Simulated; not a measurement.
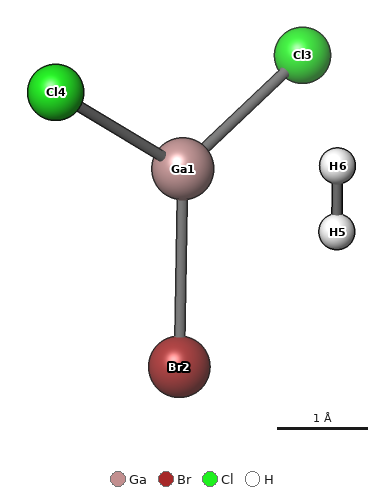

**Figure 1.** The structure as given in the input (ball-and-stick view, seen at a tilt; atoms are numbered from 1 in the order of the input). Sticks mark near contacts. Bond lengths as drawn: Br–Ga 2.26 Å, Cl–Ga 2.12 Å and H–H 0.75 Å.

**Single-point calculation, with input and output: GaH2BrCl2**

- system: GaH2BrCl2
- method: RKS PBE0-D4/def2-TZVPP

The geometry is the reactant side of a reaction. The reaction was set up to form Ga1–H6 and Br2–H5 and to break Ga1–Br2 and H5–H6 (atoms counted from 1 in the order of the input); sticks are drawn by distance alone. The geometry comes from this level: PBE0-D4/def2-TZVP.

## Input file
```yaml
crystal:
  periodic: [false, false, false]
  atoms:
    - {symbol: Ga, position_ang: [0.831121, -0.178641, -0.019000]}
    - {symbol: Br, position_ang: [1.283117, 1.917668, -0.731137]}
    - {symbol: Cl, position_ang: [0.547675, -1.744126, -1.416596]}
    - {symbol: Cl, position_ang: [0.865185, -0.635461, 2.048491]}
    - {symbol: H, position_ang: [-1.692625, 0.669228, -0.059022]}
    - {symbol: H, position_ang: [-1.834476, -0.028668, 0.177265]}
basis:
  gaussian: {orbitals: def2-TZVPP}
hamiltonian: {xc: pbe0, dispersion: d4}
output: {orbitals: {seedname: orbitals}}
```

Hardware: 8 threads of Arm Neoverse V2, 23 GiB of memory available, shared host.

Run as:
```bash
dft run in.yaml --threads 8 --pin off --events-out ev --progress --plain --max-ram 19148MiB
```

## Output
```
Functional definition: PBE0
  name "PBE0"
  cite "Adamo & Barone, J. Chem. Phys. 110, 6158 (1999) doi:10.1063/1.478522"
  cite "Perdew, Burke & Ernzerhof, Phys. Rev. Lett. 77, 3865 (1996) doi:10.1103/PhysRevLett.77.3865"
  parent pbe
  parameter a = 0.25
  parameter kappa = 0.804
  parameter beta = 0.06672455060314922
  exchange = (1 - a)*pbe_x(kappa = kappa, mu = beta*pi^2/3) + a*exact_x
  correlation = pbe_c(beta = beta)
1594 factors; their error is unknown
mean field evaluation 1: about -147481.7321 eV, gradient 2.9e1 eV
mean field evaluation 2: about -147480.7896 eV, gradient 4.3e1 eV
mean field evaluation 4: about -147483.0871 eV, gradient 9.3e-1 eV
mean field evaluation 8: about -147483.0898 eV, gradient 1.4e-2 eV
mean field evaluation 16: about -147483.7717 eV, gradient 3.2e-5 eV
mean field -147483.77167498 eV, -5419.9286409646 hartree, gradient 3.2e-5 eV, S^2 0.000000; 0 other end points of the search recorded, 0 dependent functions left out
reference -147483.77170478 eV, -5419.9286420597 hartree; 51, 51 occupied and 157, 157 virtual orbitals, 1594 factors
Total energy: -147483.94730021 eV, -5419.9350950728 hartree
```

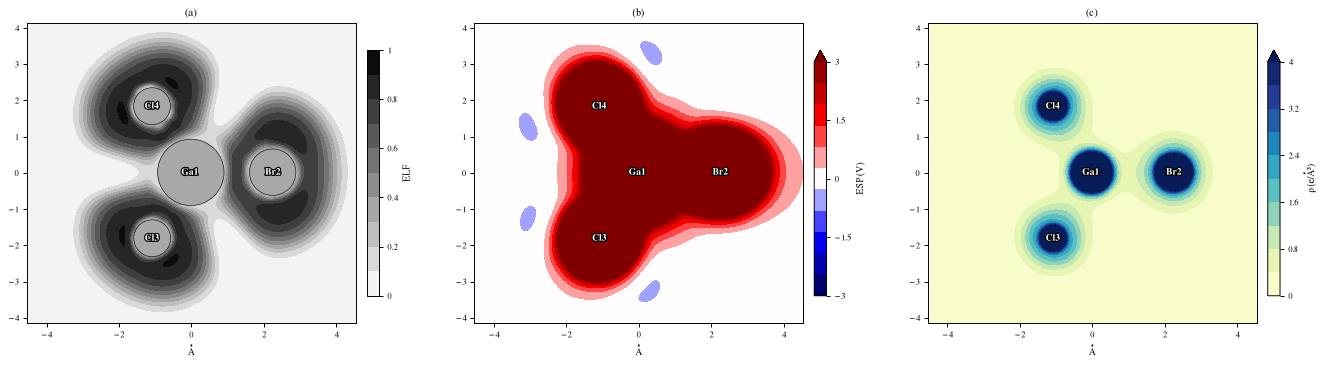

**Figure 2.** (a) electron localisation function; (b) molecular electrostatic potential; (c) electron density on the plane of atoms Br2, Ga1 and Cl4. Grey discs, where drawn, cover atomic cores. Atoms in the plane: Ga, Br and Cl. Ga–Cl (2.12 Å): ρ is about 0.77 e/Å³ halfway; the ELF peaks at about 0.80 in the valence shell of Cl, 0.8 Å from its nucleus, and is about 0.60 at the midpoint. Ga–Br (2.26 Å): ρ is about 0.69 e/Å³ halfway; the ELF peaks at about 0.75 in the valence shell of Br, 1.0 Å from its nucleus, and is about 0.65 at the midpoint.

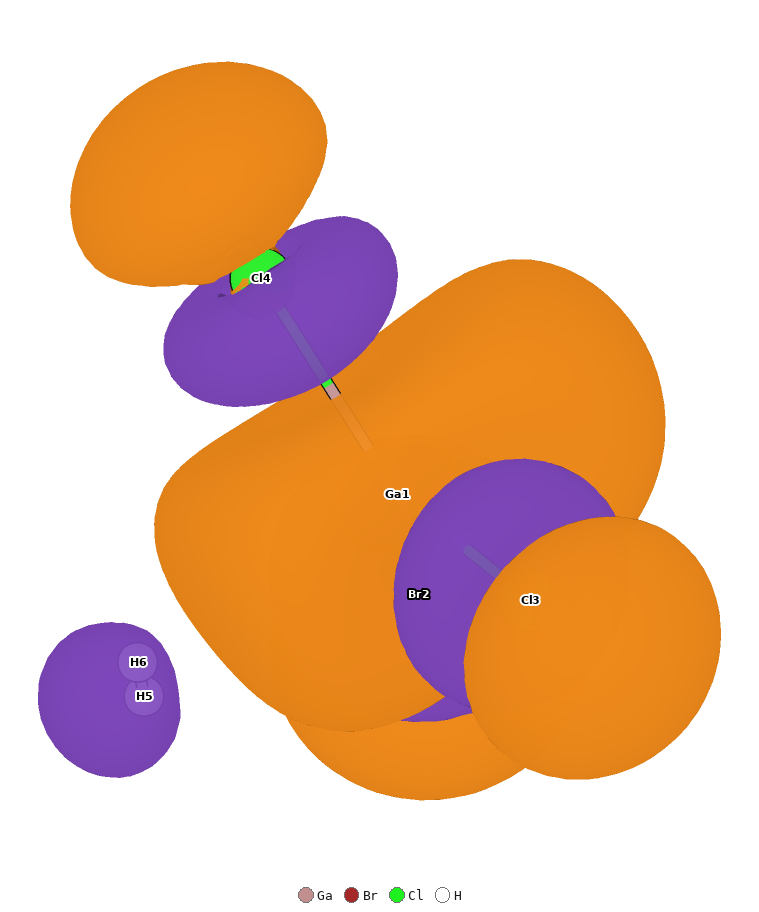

**Figure 3.** The LUMO at ±0.06 Å⁻³ᐟ² (orange and purple are the two phases), seen at an oblique angle. Its weight (Hirshfeld) is mainly on Ga1 (40 %), Br2 (25 %), Cl3 (15 %) and Cl4 (15 %). Its energy is −1.89 eV.

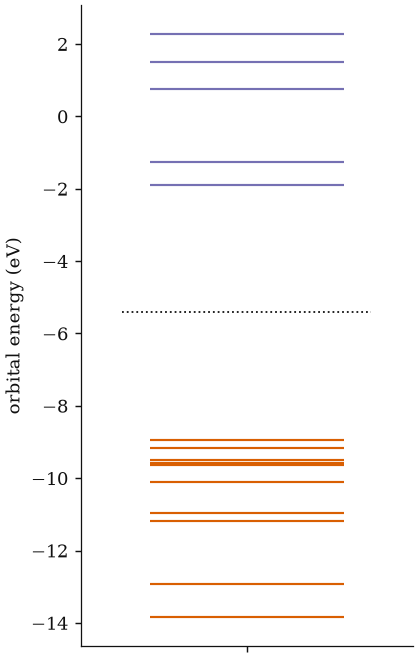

**Figure 4.** Orbital energies near the frontier; the dotted line parts filled from empty levels, and levels within 0.02 eV of each other stand side by side. Highest filled −8.94 eV, lowest empty −1.89 eV, 7.05 eV apart.

## Summary

| quantity | value |
| --- | --- |
| outcome | converged |
| total energy | −147483.9473 eV |
| mean-field energy | −147483.7717 eV |
| dispersion energy | −0.1756 eV |
| SCF solution under orbital rotations | stable |
| HOMO | −8.94 eV |
| LUMO | −1.89 eV |
| wall time | 1.9 s (CPU time 13 s) |
| peak memory | 0.83 GiB |
